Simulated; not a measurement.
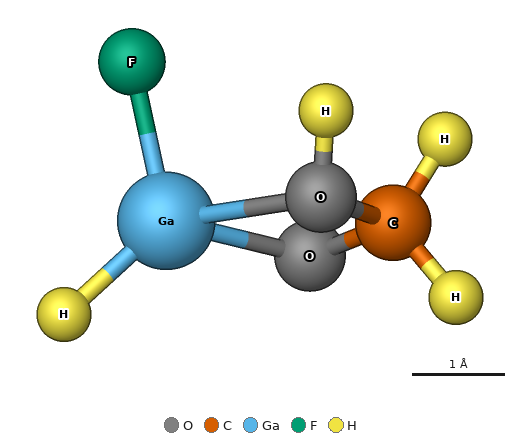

Figure 1. The starting structure (ball-and-stick view, seen at a tilt). Sticks mark near contacts. Bond lengths as drawn: C–H 1.10 Å, C–O 1.36 to 1.48 Å, F–Ga 1.77 Å, Ga–H 1.54 Å, Ga–O 1.85 to 2.12 Å and H–O 0.96 Å.

Molecular dynamics, with input and output: CH4FGaO2 (part 1 of 3)

The run: molecular dynamics of CH4FGaO2. Method and program: RKS PBE-d4/def2-SVP.

The geometry comes from this level: PBE0-D4/def2-TZVP.

## Input
```yaml
crystal:
  periodic: [false, false, false]
  atoms:
    - {symbol: O, position_ang: [0.529314, 0.487596, 0.786126]}
    - {symbol: C, position_ang: [0.705195, -0.883913, 0.259963]}
    - {symbol: O, position_ang: [-0.431873, -1.163017, -0.426187]}
    - {symbol: Ga, position_ang: [-1.238568, 0.496251, -0.387272]}
    - {symbol: F, position_ang: [-0.550285, 1.596320, -1.592273]}
    - {symbol: H, position_ang: [1.158382, 1.085578, 0.365079]}
    - {symbol: H, position_ang: [1.611996, -0.886777, -0.360623]}
    - {symbol: H, position_ang: [0.841034, -1.526488, 1.136498]}
    - {symbol: H, position_ang: [-2.625214, 0.794450, 0.218690]}
basis:
  gaussian: {orbitals: def2-SVP}
hamiltonian: {xc: {name: PBE}, dispersion: d4}
md: {timestep: 1 fs, n_steps: 50, ensemble: nvt_nose_hoover, temperature: 300, initial_velocities: maxwell_boltzmann, seed: 755}
```

Run as:
```bash
dft run in.yaml --threads 4 --pin off --events-out ev --progress --plain --max-ram 10444MiB
```

## Output
```
Functional definition: PBE
  name "PBE"
  cite "Perdew, Burke & Ernzerhof, Phys. Rev. Lett. 77, 3865 (1996) doi:10.1103/PhysRevLett.77.3865"
  parent pbe
  parameter kappa = 0.804
  parameter beta = 0.06672455060314922
  exchange = pbe_x(kappa = kappa, mu = beta*pi^2/3)
  correlation = pbe_c(beta = beta)
1179 factors; their error is unknown
mean field evaluation 1: about -60254.4347 eV, gradient 7.4e1 eV
mean field evaluation 2: about -60212.2660 eV, gradient 1.7e2 eV
mean field evaluation 4: about -60263.3956 eV, gradient 1.5e1 eV
mean field evaluation 8: about -60263.7717 eV, gradient 1.7e-1 eV
mean field evaluation 16: about -60263.7137 eV, gradient 4.5e-4 eV
mean field -60263.71371329 eV, -2214.6506307512 hartree, gradient 7.2e-5 eV, S^2 0.000000; 0 other end points of the search recorded, 0 dependent functions left out
the calculation of the forces begins
reference -60263.71375364 eV, -2214.6506322340 hartree; 33, 33 occupied and 75, 75 virtual orbitals, 1179 factors
md step     0: t =     0.00 fs  T =   300.0 K  F+E_penalty+E_count = -60263.88996090 eV  E_kin = 0.271446 eV  conserved = -60263.61851490 eV  (27 SCF iters)
these checks for a lower state are left out or cut short: starts, cluster_reference, orbital_swaps, neighbouring_geometries, increment
1179 factors; their error is unknown
mean field -60263.70360054 eV, -2214.6502591144 hartree, gradient 1.2e-5 eV, S^2 0.000000; 0 other end points of the search recorded, 0 dependent functions left out
the calculation of the forces begins
reference -60263.70364079 eV, -2214.6502605937 hartree; 33, 33 occupied and 75, 75 virtual orbitals, 1179 factors
md step     1: t =     1.00 fs  T =   289.2 K  F+E_penalty+E_count = -60263.88017473 eV  E_kin = 0.261695 eV  conserved = -60263.61847952 eV  (30 SCF iters, 3 dispersion substeps)
[... from here on the SCF iterations and repeated set-up lines of each step are left out, up to the last step ...]
md step     2: t =     2.00 fs  T =   253.8 K  F+E_penalty+E_count = -60263.84745971 eV  E_kin = 0.229629 eV  conserved = -60263.61783290 eV  (31 SCF iters, 3 dispersion substeps)
md step     3: t =     3.00 fs  T =   204.2 K  F+E_penalty+E_count = -60263.80147471 eV  E_kin = 0.184780 eV  conserved = -60263.61670595 eV  (30 SCF iters, 3 dispersion substeps)
md step     4: t =     4.00 fs  T =   159.2 K  F+E_penalty+E_count = -60263.75952690 eV  E_kin = 0.144061 eV  conserved = -60263.61549440 eV  (30 SCF iters, 3 dispersion substeps)
md step     5: t =     5.00 fs  T =   137.2 K  F+E_penalty+E_count = -60263.73950596 eV  E_kin = 0.124155 eV  conserved = -60263.61540515 eV  (30 SCF iters, 3 dispersion substeps)
md step     6: t =     6.00 fs  T =   138.9 K  F+E_penalty+E_count = -60263.74240961 eV  E_kin = 0.125666 eV  conserved = -60263.61683574 eV  (30 SCF iters, 3 dispersion substeps)
md step     7: t =     7.00 fs  T =   142.3 K  F+E_penalty+E_count = -60263.74700399 eV  E_kin = 0.128718 eV  conserved = -60263.61843085 eV  (31 SCF iters, 3 dispersion substeps)
md step     8: t =     8.00 fs  T =   125.2 K  F+E_penalty+E_count = -60263.73106206 eV  E_kin = 0.113328 eV  conserved = -60263.61794190 eV  (30 SCF iters, 3 dispersion substeps)
md step     9: t =     9.00 fs  T =    97.6 K  F+E_penalty+E_count = -60263.70348459 eV  E_kin = 0.088314 eV  conserved = -60263.61544187 eV  (31 SCF iters, 3 dispersion substeps)
md step    10: t =    10.00 fs  T =    95.0 K  F+E_penalty+E_count = -60263.70028499 eV  E_kin = 0.085987 eV  conserved = -60263.61463619 eV  (30 SCF iters, 3 dispersion substeps)
md step    11: t =    11.00 fs  T =   128.4 K  F+E_penalty+E_count = -60263.73267228 eV  E_kin = 0.116199 eV  conserved = -60263.61690341 eV  (31 SCF iters, 3 dispersion substeps)
md step    12: t =    12.00 fs  T =   166.0 K  F+E_penalty+E_count = -60263.76838510 eV  E_kin = 0.150189 eV  conserved = -60263.61876303 eV  (31 SCF iters, 3 dispersion substeps)
md step    13: t =    13.00 fs  T =   178.6 K  F+E_penalty+E_count = -60263.77899430 eV  E_kin = 0.161567 eV  conserved = -60263.61816704 eV  (31 SCF iters, 3 dispersion substeps)
md step    14: t =    14.00 fs  T =   172.1 K  F+E_penalty+E_count = -60263.77132618 eV  E_kin = 0.155686 eV  conserved = -60263.61657007 eV  (31 SCF iters, 3 dispersion substeps)
md step    15: t =    15.00 fs  T =   169.9 K  F+E_penalty+E_count = -60263.76852152 eV  E_kin = 0.153728 eV  conserved = -60263.61592143 eV  (31 SCF iters, 3 dispersion substeps)
md step    16: t =    16.00 fs  T =   182.5 K  F+E_penalty+E_count = -60263.78047521 eV  E_kin = 0.165087 eV  conserved = -60263.61673502 eV  (31 SCF iters, 3 dispersion substeps)
md step    17: t =    17.00 fs  T =   197.9 K  F+E_penalty+E_count = -60263.79540546 eV  E_kin = 0.179043 eV  conserved = -60263.61795907 eV  (29 SCF iters, 3 dispersion substeps)
md step    18: t =    18.00 fs  T =   198.4 K  F+E_penalty+E_count = -60263.79578588 eV  E_kin = 0.179546 eV  conserved = -60263.61810982 eV  (30 SCF iters, 3 dispersion substeps)
md step    19: t =    19.00 fs  T =   182.6 K  F+E_penalty+E_count = -60263.78010610 eV  E_kin = 0.165198 eV  conserved = -60263.61705283 eV  (30 SCF iters, 3 dispersion substeps)
md step    20: t =    20.00 fs  T =   167.2 K  F+E_penalty+E_count = -60263.76476011 eV  E_kin = 0.151247 eV  conserved = -60263.61592304 eV  (30 SCF iters, 3 dispersion substeps)
md step    21: t =    21.00 fs  T =   169.9 K  F+E_penalty+E_count = -60263.76685289 eV  E_kin = 0.153706 eV  conserved = -60263.61582616 eV  (30 SCF iters, 3 dispersion substeps)
md step    22: t =    22.00 fs  T =   191.8 K  F+E_penalty+E_count = -60263.78743785 eV  E_kin = 0.173503 eV  conserved = -60263.61691773 eV  (30 SCF iters, 3 dispersion substeps)
md step    23: t =    23.00 fs  T =   215.9 K  F+E_penalty+E_count = -60263.81007185 eV  E_kin = 0.195389 eV  conserved = -60263.61802177 eV  (29 SCF iters, 3 dispersion substeps)
md step    24: t =    24.00 fs  T =   224.3 K  F+E_penalty+E_count = -60263.81742415 eV  E_kin = 0.202917 eV  conserved = -60263.61824334 eV  (30 SCF iters, 3 dispersion substeps)
md step    25: t =    25.00 fs  T =   211.4 K  F+E_penalty+E_count = -60263.80486264 eV  E_kin = 0.191305 eV  conserved = -60263.61769744 eV  (31 SCF iters, 3 dispersion substeps)
md step    26: t =    26.00 fs  T =   185.7 K  F+E_penalty+E_count = -60263.78023709 eV  E_kin = 0.168064 eV  conserved = -60263.61669197 eV  (31 SCF iters, 3 dispersion substeps)
md step    27: t =    27.00 fs  T =   164.1 K  F+E_penalty+E_count = -60263.75929195 eV  E_kin = 0.148498 eV  conserved = -60263.61566081 eV  (31 SCF iters, 3 dispersion substeps)
md step    28: t =    28.00 fs  T =   161.8 K  F+E_penalty+E_count = -60263.75710713 eV  E_kin = 0.146389 eV  conserved = -60263.61592256 eV  (31 SCF iters, 3 dispersion substeps)
md step    29: t =    29.00 fs  T =   173.2 K  F+E_penalty+E_count = -60263.76897864 eV  E_kin = 0.156752 eV  conserved = -60263.61779297 eV  (31 SCF iters, 3 dispersion substeps)
md step    30: t =    30.00 fs  T =   172.1 K  F+E_penalty+E_count = -60263.76842707 eV  E_kin = 0.155683 eV  conserved = -60263.61869797 eV  (31 SCF iters, 3 dispersion substeps)
md step    31: t =    31.00 fs  T =   146.7 K  F+E_penalty+E_count = -60263.74349721 eV  E_kin = 0.132731 eV  conserved = -60263.61709039 eV  (31 SCF iters, 3 dispersion substeps)
md step    32: t =    32.00 fs  T =   120.3 K  F+E_penalty+E_count = -60263.71756685 eV  E_kin = 0.108862 eV  conserved = -60263.61535287 eV  (31 SCF iters, 3 dispersion substeps)
md step    33: t =    33.00 fs  T =   118.3 K  F+E_penalty+E_count = -60263.71598256 eV  E_kin = 0.107044 eV  conserved = -60263.61589032 eV  (31 SCF iters, 3 dispersion substeps)
md step    34: t =    34.00 fs  T =   133.9 K  F+E_penalty+E_count = -60263.73148831 eV  E_kin = 0.121112 eV  conserved = -60263.61766297 eV  (31 SCF iters, 3 dispersion substeps)
md step    35: t =    35.00 fs  T =   140.6 K  F+E_penalty+E_count = -60263.73780722 eV  E_kin = 0.127197 eV  conserved = -60263.61827688 eV  (31 SCF iters, 3 dispersion substeps)
md step    36: t =    36.00 fs  T =   128.8 K  F+E_penalty+E_count = -60263.72535692 eV  E_kin = 0.116542 eV  conserved = -60263.61686809 eV  (30 SCF iters, 3 dispersion substeps)
md step    37: t =    37.00 fs  T =   118.3 K  F+E_penalty+E_count = -60263.71394618 eV  E_kin = 0.107036 eV  conserved = -60263.61533237 eV  (31 SCF iters, 3 dispersion substeps)
md step    38: t =    38.00 fs  T =   131.1 K  F+E_penalty+E_count = -60263.72549850 eV  E_kin = 0.118620 eV  conserved = -60263.61568726 eV  (30 SCF iters, 3 dispersion substeps)
md step    39: t =    39.00 fs  T =   163.0 K  F+E_penalty+E_count = -60263.75533672 eV  E_kin = 0.147504 eV  conserved = -60263.61711456 eV  (31 SCF iters, 3 dispersion substeps)
md step    40: t =    40.00 fs  T =   192.1 K  F+E_penalty+E_count = -60263.78207848 eV  E_kin = 0.173851 eV  conserved = -60263.61809669 eV  (30 SCF iters, 3 dispersion substeps)
md step    41: t =    41.00 fs  T =   202.2 K  F+E_penalty+E_count = -60263.79047767 eV  E_kin = 0.182935 eV  conserved = -60263.61807969 eV  (30 SCF iters, 3 dispersion substeps)
md step    42: t =    42.00 fs  T =   193.7 K  F+E_penalty+E_count = -60263.78118470 eV  E_kin = 0.175233 eV  conserved = -60263.61717253 eV  (30 SCF iters, 3 dispersion substeps)
md step    43: t =    43.00 fs  T =   180.5 K  F+E_penalty+E_count = -60263.76787959 eV  E_kin = 0.163314 eV  conserved = -60263.61644704 eV  (30 SCF iters, 3 dispersion substeps)
md step    44: t =    44.00 fs  T =   174.3 K  F+E_penalty+E_count = -60263.76167075 eV  E_kin = 0.157681 eV  conserved = -60263.61651305 eV  (30 SCF iters, 3 dispersion substeps)
md step    45: t =    45.00 fs  T =   176.3 K  F+E_penalty+E_count = -60263.76288485 eV  E_kin = 0.159503 eV  conserved = -60263.61655470 eV  (29 SCF iters, 3 dispersion substeps)
md step    46: t =    46.00 fs  T =   185.1 K  F+E_penalty+E_count = -60263.77034055 eV  E_kin = 0.167452 eV  conserved = -60263.61674605 eV  (30 SCF iters, 3 dispersion substeps)
md step    47: t =    47.00 fs  T =   195.3 K  F+E_penalty+E_count = -60263.77958686 eV  E_kin = 0.176667 eV  conserved = -60263.61751508 eV  (30 SCF iters, 3 dispersion substeps)
md step    48: t =    48.00 fs  T =   195.4 K  F+E_penalty+E_count = -60263.77908800 eV  E_kin = 0.176809 eV  conserved = -60263.61764618 eV  (30 SCF iters, 3 dispersion substeps)
md step    49: t =    49.00 fs  T =   183.3 K  F+E_penalty+E_count = -60263.76649023 eV  E_kin = 0.165889 eV  conserved = -60263.61673147 eV  (30 SCF iters, 3 dispersion substeps)
these checks for a lower state are left out or cut short: starts, cluster_reference, orbital_swaps, neighbouring_geometries, increment
1179 factors; their error is unknown
mean field -60263.57894957 eV, -2214.6456782758 hartree, gradient 1.4e-5 eV, S^2 0.000000; 0 other end points of the search recorded, 0 dependent functions left out
the calculation of the forces begins
reference -60263.57898944 eV, -2214.6456797408 hartree; 33, 33 occupied and 75, 75 virtual orbitals, 1179 factors
1179 factors; their error is unknown
mean field evaluation 416: about -60263.1116 eV, gradient 1.8e1 eV
mean field -60263.57894957 eV, -2214.6456782758 hartree, gradient 1.4e-5 eV, S^2 0.000000; 1 other end points of the search recorded, 0 dependent functions left out
the calculation of the forces begins
reference -60263.57898944 eV, -2214.6456797408 hartree; 33, 33 occupied and 75, 75 virtual orbitals, 1179 factors
md step    50: t =    50.00 fs  T =   171.6 K  F+E_penalty+E_count = -60263.75450136 eV  E_kin = 0.155299 eV  conserved = -60263.61606248 eV  (28 SCF iters, 3 dispersion substeps)
```

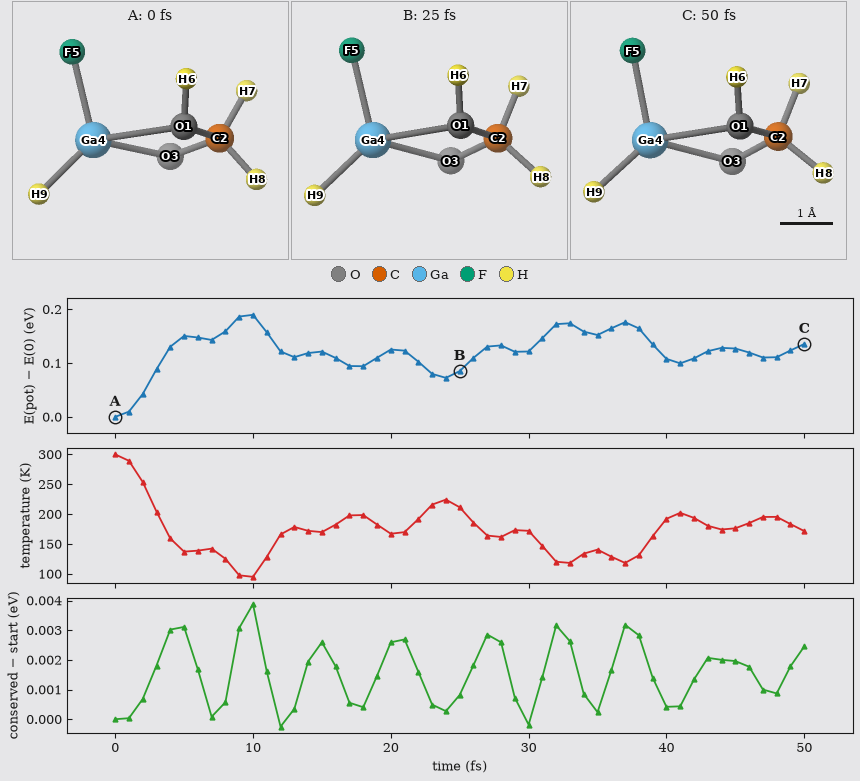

Figure 2. Frames of the molecular dynamics (ball-and-stick, seen at a tilt) above the curves, on which the letters mark them. The trajectory kept here has 51 frames over 50 fs. The temperature starts at 300 K, ranges from 95 to 300 K and averages 166 K over the second half. The potential energy ends 0.135 eV above its first value. The conserved quantity stays within 0.0041 eV. After an unweighted best fit of the last frame on the first, the root-mean-square displacement is 0.11 Å.

```
Total energy: -60263.75454123 eV, -2214.6521311502 hartree
Atom 0 at     0.500030     0.469101     0.723871 Å, force     0.586365     1.896594     0.635522 eV/Å
Atom 1 at     0.740058    -0.873726     0.231761 Å, force     1.585498    -0.832578    -0.651687 eV/Å
Atom 2 at    -0.417942    -1.242898    -0.333561 Å, force    -1.311310     0.083358    -0.422098 eV/Å
Atom 3 at    -1.258408     0.503926    -0.396364 Å, force     0.379248    -0.792516     0.038342 eV/Å
Atom 4 at    -0.492068     1.633064    -1.549619 Å, force     0.013874    -0.027651    -0.119973 eV/Å
Atom 5 at     1.059424     1.165864     0.273983 Å, force    -0.262287    -0.765800     0.309954 eV/Å
Atom 6 at     1.602110    -0.802328    -0.540542 Å, force    -0.436523    -0.105282     0.844172 eV/Å
Atom 7 at     1.067303    -1.532306     1.118342 Å, force    -0.293364     0.569699    -0.683318 eV/Å
Atom 8 at    -2.639282     0.852169     0.186801 Å, force    -0.261502    -0.025824     0.049087 eV/Å
Dipole moment:     0.266338     0.106862     0.308690 e Å
```

## Trajectory as extended XYZ (Å, eV, eV/Å), 49 of the 51 frames kept, from step=0 to step=50
```
9
Properties=species:S:1:pos:R:3:forces:R:3 step=0 time_fs=0.0 energy=-60263.88996 temperature=300.0
O     0.5293    0.4876    0.7861   -0.2919  -0.0141   0.6656
C     0.7052   -0.8839    0.2600   -0.3169   0.0480  -0.1627
O    -0.4319   -1.1630   -0.4262   -0.1791  -0.5526  -0.2344
Ga   -1.2386    0.4963   -0.3873   -0.3871   0.1929   0.0478
F    -0.5503    1.5963   -1.5923    0.1435   0.2413  -0.2704
H     1.1584    1.0856    0.3651    0.4756   0.4566  -0.3444
H     1.6120   -0.8868   -0.3606    0.5996  -0.0064  -0.2982
H     0.8410   -1.5265    1.1365    0.1519  -0.4015   0.5167
H    -2.6252    0.7944    0.2187   -0.1955   0.0357   0.0800
9
Properties=species:S:1:pos:R:3:forces:R:3 step=1 time_fs=1.0 energy=-60263.88017 temperature=289.2
O     0.5276    0.4858    0.7845   -0.4284   0.0219   0.7666
C     0.7042   -0.8776    0.2562   -0.1105  -0.4464   0.2905
O    -0.4405   -1.1595   -0.4246    0.2103  -0.6874  -0.1818
Ga   -1.2362    0.4951   -0.3872   -0.3425   0.2530  -0.0469
F    -0.5505    1.5960   -1.5902    0.1756   0.2776  -0.2959
H     1.1522    1.0762    0.3568    0.6175   0.6477  -0.4295
H     1.6294   -0.8686   -0.3587    0.2186  -0.1067  -0.1448
H     0.8406   -1.5217    1.1603    0.0927  -0.0707  -0.1472
H    -2.6165    0.7667    0.2034   -0.4333   0.1110   0.1890
9
Properties=species:S:1:pos:R:3:forces:R:3 step=2 time_fs=2.0 energy=-60263.84746 temperature=253.8
O     0.5256    0.4840    0.7833   -0.2299   0.3683   0.6373
C     0.7031   -0.8717    0.2527    0.1449  -0.8647   0.6184
O    -0.4489   -1.1563   -0.4232    0.5910  -0.8202  -0.1256
Ga   -1.2340    0.4939   -0.3872   -0.3470   0.3367  -0.1148
F    -0.5507    1.5957   -1.5882    0.2043   0.3115  -0.3180
H     1.1519    1.0731    0.3445    0.4166   0.5165  -0.2845
H     1.6489   -0.8515   -0.3583   -0.2093  -0.2057   0.0329
H     0.8411   -1.5177    1.1826    0.0417   0.1894  -0.7140
H    -2.6118    0.7399    0.1899   -0.6123   0.1682   0.2684
9
Properties=species:S:1:pos:R:3:forces:R:3 step=3 time_fs=3.0 energy=-60263.80148 temperature=204.2
O     0.5234    0.4824    0.7825    0.1786   0.8953   0.3554
C     0.7021   -0.8665    0.2497    0.3418  -1.1406   0.7881
O    -0.4570   -1.1537   -0.4219    0.9364  -0.9472  -0.0733
Ga   -1.2317    0.4928   -0.3871   -0.4370   0.4384  -0.1404
F    -0.5508    1.5957   -1.5864    0.2288   0.3433  -0.3364
H     1.1557    1.0749    0.3294    0.0019   0.1835   0.0140
H     1.6664   -0.8363   -0.3574   -0.5701  -0.2932   0.1637
H     0.8419   -1.5118    1.1982    0.0089   0.3175  -1.0729
H    -2.6131    0.7148    0.1790   -0.6892   0.2029   0.3018
```

Time and hardware: the run behind this (9 atoms in its input) took 52 s on 4 threads of Intel Xeon Platinum 8259CL. The host was shared, and the program was a development build.
